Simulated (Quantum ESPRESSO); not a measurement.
# The valence band of H3CF as photoemission sees it, part 3 of 8

Wanted: projected DOS of H3CF, weighted into photoemission and X-ray emission spectra, at several levels of theory.

Quantum ESPRESSO 7.5; DFT, PBE, plane waves, ultrasoft GBRV pseudopotentials, scalar-relativistic (the session's first sound run).

So far. Step 2 (The base run: self-consistent run): At this level the gap is 7.18 eV on the k-mesh of the self-consistent run, which can miss the band edges.

## (4) Projected DOS and spectra

projwfc.x splits the states by atom and shell, which the spectra need, since each shell has its own cross section.

Contents of projwfc.in:

```
&projwfc
  prefix = 'pes'
  outdir = './tmp'
  filpdos = 'pes'
  ngauss = 0
  degauss = 0.00735
  DeltaE = 0.05
  Emin = -26.96
  Emax = 15.04
/
```

On the command line:

```sh
$ OMP_NUM_THREADS=1 mpirun -n 4 projwfc.x -nk 4 -in projwfc.in > projwfc.out
```

The program printed:

```text
[banner, memory and clock lines left out]
Program PROJWFC v.7.5 starts

          URL

     ./tmp/pes.save/

     IMPORTANT: XC functional enforced from input :
     Exchange-correlation= PBE
                           (   1   4   3   4   0   0   0)
     Any further DFT definition will be discarded
     Please, verify this is what you really want

     G-vector sticks info

     Gaussian broadening (read from input): ngauss,degauss=   0    0.007350

     Calling projwave ....

  Problem Sizes
  natomwfc =           44
  nbnd     =           68
  nkstot   =          128
  npwx     =         5436
  nkb      =           88

     Atomic states used for projection
     (read from pseudopotential files):

     state #   1: atom   1 (F  ), wfc  1 (l=0 m= 1)
     state #   2: atom   1 (F  ), wfc  2 (l=1 m= 1)
     state #   3: atom   1 (F  ), wfc  2 (l=1 m= 2)
     state #   4: atom   1 (F  ), wfc  2 (l=1 m= 3)
     state #   5: atom   2 (F  ), wfc  1 (l=0 m= 1)
     state #   6: atom   2 (F  ), wfc  2 (l=1 m= 1)
     state #   7: atom   2 (F  ), wfc  2 (l=1 m= 2)
     state #   8: atom   2 (F  ), wfc  2 (l=1 m= 3)
     state #   9: atom   3 (F  ), wfc  1 (l=0 m= 1)
     state #  10: atom   3 (F  ), wfc  2 (l=1 m= 1)
     state #  11: atom   3 (F  ), wfc  2 (l=1 m= 2)
     state #  12: atom   3 (F  ), wfc  2 (l=1 m= 3)
     state #  13: atom   4 (F  ), wfc  1 (l=0 m= 1)
     state #  14: atom   4 (F  ), wfc  2 (l=1 m= 1)
     state #  15: atom   4 (F  ), wfc  2 (l=1 m= 2)
     state #  16: atom   4 (F  ), wfc  2 (l=1 m= 3)
     state #  17: atom   5 (C  ), wfc  1 (l=0 m= 1)
     state #  18: atom   5 (C  ), wfc  2 (l=1 m= 1)
     state #  19: atom   5 (C  ), wfc  2 (l=1 m= 2)
     state #  20: atom   5 (C  ), wfc  2 (l=1 m= 3)
     state #  21: atom   6 (C  ), wfc  1 (l=0 m= 1)
     state #  22: atom   6 (C  ), wfc  2 (l=1 m= 1)
     state #  23: atom   6 (C  ), wfc  2 (l=1 m= 2)
     state #  24: atom   6 (C  ), wfc  2 (l=1 m= 3)
     state #  25: atom   7 (C  ), wfc  1 (l=0 m= 1)
     state #  26: atom   7 (C  ), wfc  2 (l=1 m= 1)
     state #  27: atom   7 (C  ), wfc  2 (l=1 m= 2)
     state #  28: atom   7 (C  ), wfc  2 (l=1 m= 3)
     state #  29: atom   8 (C  ), wfc  1 (l=0 m= 1)
     state #  30: atom   8 (C  ), wfc  2 (l=1 m= 1)
     state #  31: atom   8 (C  ), wfc  2 (l=1 m= 2)
     state #  32: atom   8 (C  ), wfc  2 (l=1 m= 3)
     state #  33: atom   9 (H  ), wfc  1 (l=0 m= 1)
     state #  34: atom  10 (H  ), wfc  1 (l=0 m= 1)
     state #  35: atom  11 (H  ), wfc  1 (l=0 m= 1)
     state #  36: atom  12 (H  ), wfc  1 (l=0 m= 1)
     state #  37: atom  13 (H  ), wfc  1 (l=0 m= 1)
     state #  38: atom  14 (H  ), wfc  1 (l=0 m= 1)
     state #  39: atom  15 (H  ), wfc  1 (l=0 m= 1)
     state #  40: atom  16 (H  ), wfc  1 (l=0 m= 1)
     state #  41: atom  17 (H  ), wfc  1 (l=0 m= 1)
     state #  42: atom  18 (H  ), wfc  1 (l=0 m= 1)
     state #  43: atom  19 (H  ), wfc  1 (l=0 m= 1)
     state #  44: atom  20 (H  ), wfc  1 (l=0 m= 1)

 k =   0.0000000000  0.0000000000  0.0000000000
==== e(   1) =   -24.98320 eV ====
     psi = 0.198*[#   1]+0.198*[#   5]+0.198*[#   9]+0.198*[#  13]+0.017*[#  17]
          +0.017*[#  21]+0.017*[#  25]+0.017*[#  29]+0.014*[#  20]+0.014*[#  24]
          +0.014*[#  28]+0.014*[#  32]+0.004*[#  19]+0.004*[#  23]+0.004*[#  27]
          +0.004*[#  31]+0.004*[#  33]+0.004*[#  34]+0.004*[#  35]+0.004*[#  36]
          +0.004*[#  41]+0.004*[#  42]+0.004*[#  43]+0.004*[#  44]+0.003*[#   4]
          +0.003*[#   8]+0.003*[#  12]+0.003*[#  16]+0.003*[#  37]+0.003*[#  38]
          +0.003*[#  39]+0.003*[#  40]+0.001*[#   3]+0.001*[#   7]+0.001*[#  11]
          +0.001*[#  15]
    |psi|^2 = 0.997
==== e(   2) =   -24.95819 eV ====
     psi = 0.199*[#   1]+0.199*[#   5]+0.199*[#   9]+0.199*[#  13]+0.019*[#  20]
          +0.019*[#  24]+0.019*[#  28]+0.019*[#  32]+0.017*[#  17]+0.017*[#  21]
          +0.017*[#  25]+0.017*[#  29]+0.005*[#  19]+0.005*[#  23]+0.005*[#  27]
          +0.005*[#  31]+0.004*[#   4]+0.004*[#   8]+0.004*[#  12]+0.004*[#  16]
          +0.002*[#  41]+0.002*[#  42]+0.002*[#  43]+0.002*[#  44]+0.002*[#  37]
          +0.002*[#  38]+0.002*[#  39]+0.002*[#  40]+0.001*[#   3]+0.001*[#   7]
          +0.001*[#  11]+0.001*[#  15]
    |psi|^2 = 0.997
==== e(   3) =   -24.93039 eV ====
     psi = 0.203*[#   1]+0.203*[#   5]+0.203*[#   9]+0.203*[#  13]+0.017*[#  17]
          +0.017*[#  21]+0.017*[#  25]+0.017*[#  29]+0.014*[#  20]+0.014*[#  24]
          +0.014*[#  28]+0.014*[#  32]+0.004*[#  19]+0.004*[#  23]+0.004*[#  27]
          +0.004*[#  31]+0.003*[#   4]+0.003*[#   8]+0.003*[#  12]+0.003*[#  16]
          +0.003*[#  33]+0.003*[#  34]+0.003*[#  35]+0.003*[#  36]+0.001*[#  37]
          +0.001*[#  38]+0.001*[#  39]+0.001*[#  40]+0.001*[#  41]+0.001*[#  42]
[...]
+0.001*[#  15]
    |psi|^2 = 0.998
==== e(   4) =   -24.91605 eV ====
     psi = 0.202*[#   1]+0.202*[#   5]+0.202*[#   9]+0.202*[#  13]+0.018*[#  20]
[...]
+0.001*[#   3]+0.001*[#   7]+0.001*[#  11]+0.001*[#  15]
    |psi|^2 = 0.998
==== e(   5) =   -12.62812 eV ====
     psi = 0.105*[#  17]+0.105*[#  21]+0.105*[#  25]+0.105*[#  29]+0.030*[#  33]
[...]
+0.006*[#  11]+0.006*[#  15]
    |psi|^2 = 0.983
==== e(   6) =   -12.38931 eV ====
     psi = 0.107*[#  17]+0.107*[#  21]+0.107*[#  25]+0.107*[#  29]+0.029*[#   4]
[...]
+0.006*[#  28]+0.006*[#  32]
    |psi|^2 = 0.984
==== e(   7) =   -12.28045 eV ====
     psi = 0.112*[#  17]+0.112*[#  21]+0.112*[#  25]+0.112*[#  29]+0.026*[#   1]
[...]
|psi|^2 = 0.973
==== e(   8) =   -12.16374 eV ====
     psi = 0.108*[#  17]+0.108*[#  21]+0.108*[#  25]+0.108*[#  29]+0.027*[#  41]
[...]
+0.001*[#  14]
    |psi|^2 = 0.984
==== e(   9) =    -7.61550 eV ====
     psi = 0.118*[#   4]+0.118*[#   8]+0.118*[#  12]+0.118*[#  16]+0.038*[#  20]
[...]
|psi|^2 = 0.991
==== e(  10) =    -7.52854 eV ====
     psi = 0.098*[#  18]+0.098*[#  22]+0.098*[#  26]+0.098*[#  30]+0.080*[#   2]
[...]
+0.001*[#  11]+0.001*[#  15]
    |psi|^2 = 0.974
==== e(  11) =    -7.26235 eV ====
     psi = 0.104*[#   4]+0.104*[#   8]+0.104*[#  12]+0.104*[#  16]+0.031*[#   3]
[...]
|psi|^2 = 0.990
==== e(  12) =    -7.02430 eV ====
     psi = 0.089*[#   2]+0.089*[#   6]+0.089*[#  10]+0.089*[#  14]+0.073*[#  18]
[...]
|psi|^2 = 0.990
==== e(  13) =    -6.84872 eV ====
     psi = 0.100*[#   4]+0.100*[#   8]+0.100*[#  12]+0.100*[#  16]+0.045*[#   3]
[...]
|psi|^2 = 0.986
==== e(  14) =    -6.72648 eV ====
[...]
+0.009*[#  36]
[...]
+0.003*[#  28]+0.003*[#  32]
[...]
+0.001*[#  10]+0.001*[#  14]
[...]
+0.006*[#  30]
[...]
+0.002*[#  10]+0.002*[#  14]
[...]
+0.004*[#  28]+0.004*[#  32]
[...]
+0.002*[#  20]+0.002*[#  24]+0.002*[#  28]+0.002*[#  32]
[...]
+0.002*[#  26]+0.002*[#  30]
[...]
+0.002*[#  36]
[...]
+0.001*[#  38]+0.001*[#  39]+0.001*[#  40]
[...]
+0.001*[#  44]
[...]
+0.001*[#  36]
[...]
+0.001*[#  13]
[...]
+0.004*[#  40]
[...]
+0.001*[#  44]
[...]
+0.001*[#  39]+0.001*[#  40]
[...]
+0.002*[#  11]+0.002*[#  13]+0.002*[#  15]
[...]
+0.001*[#  22]+0.001*[#  26]+0.001*[#  30]
[...]
+0.001*[#  14]
[...]
+0.001*[#  13]
[...]
+0.001*[#   2]+0.001*[#   6]+0.001*[#  10]+0.001*[#  14]
[...]
+0.002*[#  37]+0.002*[#  38]+0.002*[#  39]+0.002*[#  40]
[...]
+0.002*[#  28]+0.002*[#  32]
[...]
+0.008*[#  31]
[...]
+0.001*[#  24]+0.001*[#  28]+0.001*[#  32]
[...]
+0.001*[#  16]
[...]
+0.001*[#   6]+0.001*[#  10]+0.001*[#  14]
[...]
+0.001*[#  18]+0.001*[#  22]+0.001*[#  26]+0.001*[#  30]
[...]
+0.001*[#  37]+0.001*[#  38]+0.001*[#  39]+0.001*[#  40]
[...]
+0.001*[#   6]+0.001*[#  10]+0.001*[#  14]
[...]
+0.003*[#  34]+0.003*[#  35]+0.003*[#  36]
[...]
psi = 0.007*[#  17]+0.007*[#  21]+0.007*[#  25]+0.007*[#  29]
[...]
+0.003*[#  26]+0.003*[#  30]
[...]
k =   0.0000000000  0.0000000000  0.1047516859
[...]
+0.001*[#   3]+0.001*[#   7]+0.001*[#  11]+0.001*[#  15]
[...]
+0.002*[#  17]+0.002*[#  21]+0.002*[#  25]+0.002*[#  29]
[...]
+0.002*[#  18]+0.002*[#  22]+0.002*[#  26]+0.002*[#  30]
[...]
+0.001*[#  19]+0.001*[#  23]+0.001*[#  27]+0.001*[#  31]
[...]
+0.002*[#  38]+0.002*[#  39]+0.002*[#  40]
[...]
+0.002*[#  34]+0.002*[#  35]+0.002*[#  36]
[...]
+0.001*[#  37]+0.001*[#  38]+0.001*[#  39]+0.001*[#  40]
[...]
+0.003*[#   8]+0.003*[#  12]+0.003*[#  16]
[...]
+0.001*[#  24]+0.001*[#  28]+0.001*[#  32]
[...]
+0.001*[#   3]+0.001*[#   7]+0.001*[#  11]+0.001*[#  15]
[...]
+0.001*[#   7]+0.001*[#  11]+0.001*[#  15]
[...]
+0.001*[#  34]+0.001*[#  35]+0.001*[#  36]
[...]
+0.001*[#  22]+0.001*[#  26]+0.001*[#  30]
[...]
+0.001*[#   7]+0.001*[#  11]+0.001*[#  15]
[...]
+0.003*[#  20]+0.003*[#  24]+0.003*[#  28]+0.003*[#  32]
[...]
+0.001*[#   4]+0.001*[#   8]+0.001*[#  12]+0.001*[#  16]
[...]
+0.003*[#  17]+0.003*[#  21]+0.003*[#  25]+0.003*[#  29]
[...]
+0.001*[#  24]+0.001*[#  28]+0.001*[#  32]
[...]
k =   0.0000000000  0.0000000000  0.2095033717
[...]
+0.006*[#  28]+0.006*[#  32]
[...]
+0.006*[#  28]+0.006*[#  32]
[...]
+0.002*[#  34]+0.002*[#  35]+0.002*[#  36]
[...]
+0.012*[#  18]+0.012*[#  22]+0.012*[#  26]+0.012
[... cut ...]
[...]
+0.002*[#  26]+0.002*[#  30]
[...]
+0.002*[#  26]+0.002*[#  30]
[...]
+0.001*[#  15]+0.001*[#   1]
[...]
+0.001*[#  15]+0.001*[#   1]
[...]
+0.001*[#  28]+0.001*[#  32]
[...]
+0.001*[#  28]+0.001*[#  32]
[...]
+0.001*[#  14]
[...]
+0.002*[#  23]+0.002*[#  27]+0.002*[#  31]
[...]
+0.002*[#  23]+0.002*[#  27]+0.002*[#  31]
[...]
+0.001*[#  15]
[...]
+0.001*[#  15]
[...]
+0.002*[#  22]+0.002*[#  26]+0.002*[#  30]
[...]
+0.002*[#  22]+0.002*[#  26]+0.002*[#  30]
[...]
+0.001*[#  18]+0.001*[#  22]+0.001*[#  26]+0.001*[#  30]
[...]
+0.001*[#  18]+0.001*[#  22]+0.001*[#  26]+0.001*[#  30]
[...]
+0.001*[#  20]+0.001*[#  24]+0.001*[#  28]+0.001*[#  32]
[...]
+0.001*[#  20]+0.001*[#  24]+0.001*[#  28]+0.001*[#  32]
[...]
+0.001*[#  24]+0.001*[#  28]+0.001*[#  32]
[...]
+0.001*[#  24]+0.001*[#  28]+0.001*[#  32]
[...]
+0.001*[#  41]+0.001*[#  42]+0.001*[#  43]+0.001*[#  44]
[...]
+0.001*[#  41]+0.001*[#  42]+0.001*[#  43]+0.001*[#  44]
[...]
+0.001*[#  20]+0.001*[#  24]+0.001*[#  28]+0.001*[#  32]
[...]
+0.001*[#  20]+0.001*[#  24]+0.001*[#  28]+0.001*[#  32]
    |psi|^2 = 0.073

 k =  -0.5000000000 -0.2639057356  0.0000863304
==== e(   1) =   -24.94222 eV ====
     psi = 0.201*[#   1]+0.201*[#   5]+0.201*[#   9]+0.201*[#  13]+0.017*[#  17]
[...]
+0.001*[#  44]
    |psi|^2 = 0.997
==== e(   2) =   -24.94222 eV ====
     psi = 0.201*[#   1]+0.201*[#   5]+0.201*[#   9]+0.201*[#  13]+0.017*[#  17]
[...]
+0.001*[#  44]
    |psi|^2 = 0.997
==== e(   3) =   -24.92814 eV ====
     psi = 0.203*[#   1]+0.203*[#   5]+0.203*[#   9]+0.203*[#  13]+0.017*[#  17]
[...]
+0.001*[#  15]
    |psi|^2 = 0.997
==== e(   4) =   -24.92814 eV ====
     psi = 0.203*[#   1]+0.203*[#   5]+0.203*[#   9]+0.203*[#  13]+0.017*[#  17]
[...]
+0.001*[#  15]
    |psi|^2 = 0.997
==== e(   5) =   -12.34995 eV ====
     psi = 0.107*[#  17]+0.107*[#  21]+0.107*[#  25]+0.107*[#  29]+0.027*[#  41]
[...]
|psi|^2 = 0.984
==== e(   6) =   -12.34995 eV ====
     psi = 0.107*[#  17]+0.107*[#  21]+0.107*[#  25]+0.107*[#  29]+0.027*[#  41]
[...]
|psi|^2 = 0.984
==== e(   7) =   -12.27779 eV ====
     psi = 0.107*[#  17]+0.107*[#  21]+0.107*[#  25]+0.107*[#  29]+0.028*[#  37]
[...]
+0.026*[#  36]+0.024*[#  41]+0.024*[#  42]+0.024*[#  43]+0.024*[#  44]
          +0.019*[#   1]+0.019*[#   5]+0.019*[#   9]+0.019*[#  13]+0.009*[#   3]
          +0.009*[#   7]+0.009*[#  11]+0.009*[#  15]+0.004*[#  20]+0.004*[#  24]
          +0.004*[#  28]+0.004*[#  32]+0.001*[#  19]+0.001*[#  23]+0.001*[#  27]
          +0.001*[#  31]
    |psi|^2 = 0.986
==== e(   8) =   -12.27779 eV ====
     psi = 0.107*[#  17]+0.107*[#  21]+0.107*[#  25]+0.107*[#  29]+0.028*[#  37]
          +0.028*[#  38]+0.028*[#  39]+0.028*[#  40]+0.027*[#   4]+0.027*[#   8]
          +0.027*[#  12]+0.027*[#  16]+0.026*[#  33]+0.026*[#  34]+0.026*[#  35]
          +0.026*[#  36]+0.024*[#  41]+0.024*[#  42]+0.024*[#  43]+0.024*[#  44]
          +0.019*[#   1]+0.019*[#   5]+0.019*[#   9]+0.019*[#  13]+0.009*[#   3]
          +0.009*[#   7]+0.009*[#  11]+0.009*[#
```

It took 4.1 s on 4 MPI ranks of Intel Xeon Platinum 8488C (Sapphire Rapids), shared host; 17 s of CPU time.

Numbers from this step:

```
zero of energy                                 : valence-band maximum
gap from the DOS mesh                          : 7.19 eV
share of occupied states in no projected shell : 0.0122 of the occupied states in the window
```

The DOS has structure finer than the step of the table below, so its rows give means over 2.5 eV, whole bins alone (the curve runs from -22.5 to 17.8 eV). Peaks (eV: height): total -22.16: 40.5, -9.56: 25.6, -3.66: 24.8, -0.26: 28.1; F 2p -9.56: 3.59, -3.66: 10.3, -0.26: 17.0; C 2p -22.16: 3.48, -3.66: 10, -0.26: 5.44, 8.04: 2.28; H 1s -9.56: 7.88, -3.66: 3.98, -0.26: 5.25, 10.74: 2.93; C 2s -22.16: 2.70, -9.56: 11.0.

Table of DOS by E, zero at the valence-band maximum; means over each step; values in states/eV/cell:

```tsv
E (eV)	total	F 2p	C 2p	H 1s	C 2s	F 2s
-12.5	0	0	0	0	0	0
-10.0	3.20	0.448	0.0827	0.986	1.38	0.253
-7.5	0	0	0	0	0	0
-5.0	6.45	3.06	2.15	0.984	0.0557	0.0997
-2.5	3.15	1.30	1.29	0.509	0.00970	0.0107
0.0	6.40	3.86	1.19	1.24	0.00563	0.00419
2.5	0	0	0	0	0	0
5.0	0	0	0	0	0	0
7.5	2.15	0.165	0.889	0.424	0.200	0.107
10.0	5.60	0.339	1.36	1.53	0.423	0.0842
12.5	5.62	0.162	0.922	1.50	0.194	0.0269
15.0	4.25	0.0636	0.405	0.818	0.220	0.00930
```

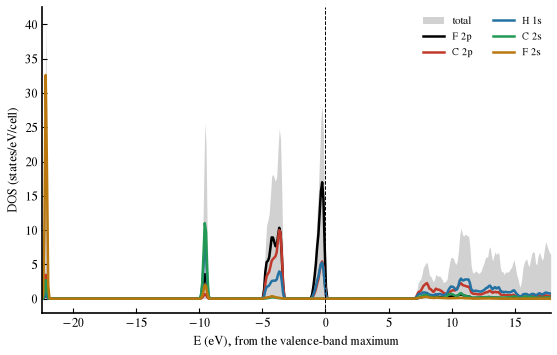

DOS, plotted against E.

Simulated valence spectra by photon energy, shown to 13 eV, since a deeper line would dwarf them at some energies; the 100 % can be that line's tail at the edge; this run's widths, added to any smearing of the DOS itself: Gaussian 0.6 eV, Lorentzian 0.1 eV plus 0.08 an eV of depth. The intensity by binding energy, zero at the valence-band maximum; values in % of the maximum within 13 eV:

```tsv
binding energy (eV)	21.2 eV	100 eV	250 eV	1486.7 eV	5414.7 eV
0	63.0	63.2	63.2	63.3	23.7
2	4.08	3.45	3.54	4.61	2.83
4	90.4	72.2	72.6	88.0	49.5
6	3.63	3.16	3.48	6.10	4.88
8	2.36	2.45	3.61	11.5	11.8
10	11.0	11.9	18.7	64.4	66.6
12	-	0.977	1.61	6.04	6.56
```

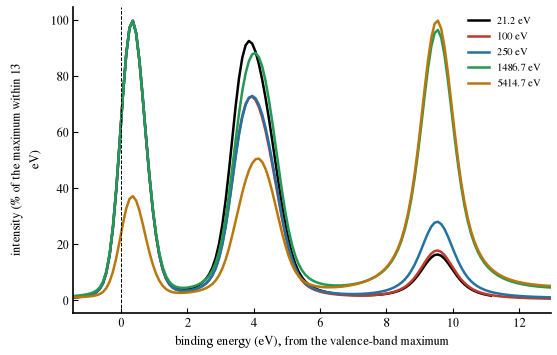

Intensity against binding energy.

Maxima picked by a test of local sharpness, so broad peaks and shoulders can be missing; peaks within 0.45 eV of a curve's cut are left out. Valence peaks, by row:

```tsv
photon energy (eV)	binding energy (eV)	height (% of the maximum within 13 eV)	main shell	its share (%)
21.2	9.533	16.43	H 1s	48.08
21.2	3.883	92.57	C 2p	45.56
21.2	0.3331	100	F 2p	57.98
100	22.03	14	F 2s	88.86
100	9.533	17.85	C 2s	45.71
100	3.933	72.77	F 2p	83.77
100	0.3331	100	F 2p	92.88
250	22.03	38.47	F 2s	95.01
250	9.533	28.12	C 2s	49.77
250	3.933	72.97	F 2p	85.5
250	0.3331	100	F 2p	95.05
1487	22.03	221.2	F 2s	97.88
1487	9.533	96.68	C 2s	49.9
1487	4.033	88.35	F 2p	69.64
1487	0.3331	100	F 2p	94.52
5415	22.03	272.8	F 2s	98.5
5415	9.533	100	F 2s	51.44
5415	4.133	50.69	F 2s	50.18
5415	0.3331	37.27	F 2p	89.62
```

The intensity has structure finer than the step of the table below, so its rows give means over 2.5 eV, whole bins alone (the curve runs from -22.5 to 1.44 eV). Peaks (eV: height): F K -3.86: 59.1, -0.36: 98.9; F K, E along x -3.76: 65.4, -0.26: 130; F K, E along y -9.56: 14.3, -4.16: 72.7, -0.36: 45.3; F K, E along z -3.76: 50.9, -0.36: 123; C K -3.76: 99.7, -0.26: 67.0.

Shapes are the site's partial DOS without matrix elements, which overweights lines from ligand s bands. Intensity against emission energy less the core level's binding energy, zero at the valence-band maximum; means over each step; 7 of 8 lines; values in % of the unpolarised maximum:

```tsv
emission energy less the core level's binding energy (eV)	F K	F K, E along x	F K, E along y	F K, E along z	C K	C K, E along x	C K, E along y
-20.0	0.159	0.123	0.300	0.0521	0.859	0.620	1.83
-17.5	0.108	0.0923	0.171	0.0615	0.230	0.180	0.426
-15.0	0.157	0.134	0.248	0.0901	0.169	0.146	0.255
-12.5	0.378	0.298	0.678	0.157	0.244	0.209	0.345
-10.0	3.40	2.36	7.27	0.557	1.38	0.904	2.78
-7.5	1.54	1.28	2.50	0.836	1.13	1.07	1.22
-5.0	25.4	23.3	34.2	18.8	34.1	34.2	29.7
-2.5	14.7	16.1	12.4	15.7	22.0	25.5	11.7
0.0	34.3	38.5	14.6	50.0	20.2	24.3	8.49
```

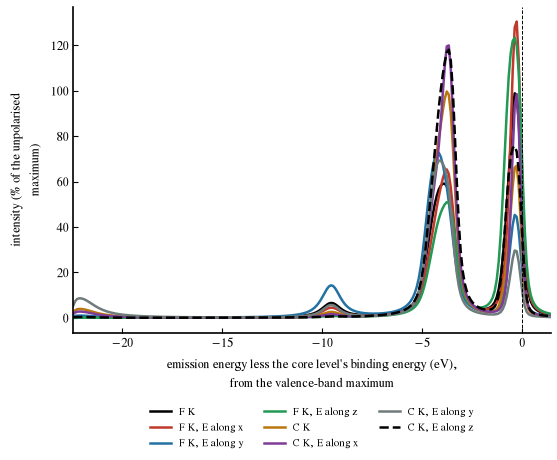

Intensity against emission energy less the core level's binding energy.

Shapes are the site's partial DOS without matrix elements, which overweights lines from ligand s bands. Emission peaks, by row:

```tsv
line	energy (eV)	height (%)
F K	-9.533	6.604
F K	-3.883	59.2
F K	-0.3331	100
F K, E along x	-3.783	65.43
F K, E along x	-0.2831	132.3
F K, E along y	-9.533	14.39
F K, E along y	-4.183	72.92
F K, E along y	-0.3331	45.85
F K, E along z	-3.733	51.07
F K, E along z	-0.3831	123.5
C K	-3.733	100
C K	-0.2831	67.92
C K, E along x	-3.683	121.2
C K, E along x	-0.2831	99.47
C K, E along y	-22.13	8.642
C K, E along y	-9.533	5.729
C K, E along y	-4.133	69.47
C K, E along y	-0.3331	30.14
C K, E along z	-3.683	118.4
C K, E along z	-0.3831	75.75
```

The spectra weight each projected shell by its atomic cross section (Dirac–Hartree–Slater) and angular factor, for unpolarised light with the analyser at 54.7° from the beam. Broadening, on top of any smearing of the DOS itself: a Gaussian of 0.6 eV and a Lorentzian of 0.1 eV plus 0.08 times the binding energy (full widths). Curves are cut 10 eV under the photon energy, above any shell that the free atom's threshold puts out of reach, or at the lower edge of the window: 11.2 eV at 21.2 eV, 22.5 eV at 100 eV, 22.5 eV at 250 eV, 22.5 eV at 1486.7 eV and 22.5 eV at 5414.7 eV. Dipole terms alone, which is rough above 3 keV; no background, satellites or final-state effects.

Share of each shell in the spectrum's area (%), by photon energy:

```tsv
shell	21.2 eV	100 eV	250 eV	1486.7 eV	5414.7 eV
F 2s	0.0	10.5	25.1	61.7	79.0
F 2p	45.9	74.4	62.0	25.5	9.3
C 2s	2.2	5.7	8.0	11.4	11.3
C 2p	33.7	7.9	4.2	1.1	0.3
H 1s	18.2	1.5	0.7	0.3	0.1
```

(Continued in part 4 of 8.)

[Logs are printed without paths, hosts, clocks, repeated set-up lines and the standing remarks that a program may print on its own settings, such as how far it seeks lower states.]

[Hosts, paths, dates, database ids (printed as entryN), source tags and the programs' standing remarks are cut or masked in the printed files.]

[Maps of the electrostatic potential energy from the unnamed code leave out the sawtooth potential of an applied field or a dipole correction, so their vacuum need not be flat; work functions include it.]

[Peak lists hold at most the 14 tallest peaks of each spectrum; further lines can be left out.]
